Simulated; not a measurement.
# Structure of GdSe

GdSe, cubic, space group Fm3̄m (No. 225), with a = 5.853 Å. The picture shows the structure after relaxing cell and atoms with PBE.

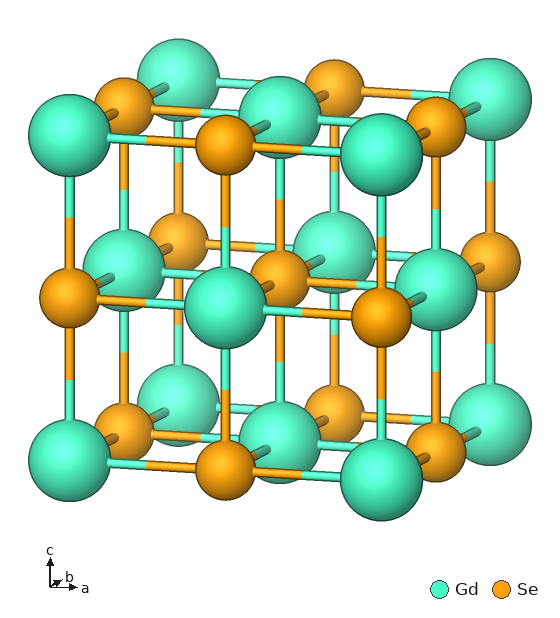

The picture shows more atoms than one cell owns: a corner is shared by eight cells, an edge by four and a face by two. That gives:

```
element        place  drawn  share of each  atoms
     Gd  at a corner      8            1/8      1
     Gd    on a face      6            1/2      3
     Se   on an edge     12            1/4      3
     Se       inside      1              1      1
```

So the cell holds 4 Gd and 4 Se, which is four formula units of GdSe.

Its volume is 200.53 Å³ and the atoms in it weigh 944.88 u, so the density is 944.88 × 1.6605 / 200.53 = 7.82 g/cm³.

Cost of the run (cell relaxation, PBE, spin-polarised, GdSe, 4 atoms, k-mesh 9×9×9, cutoff 420 eV): 54 s of wall time on 4 threads of Arm Neoverse V1, shared host.
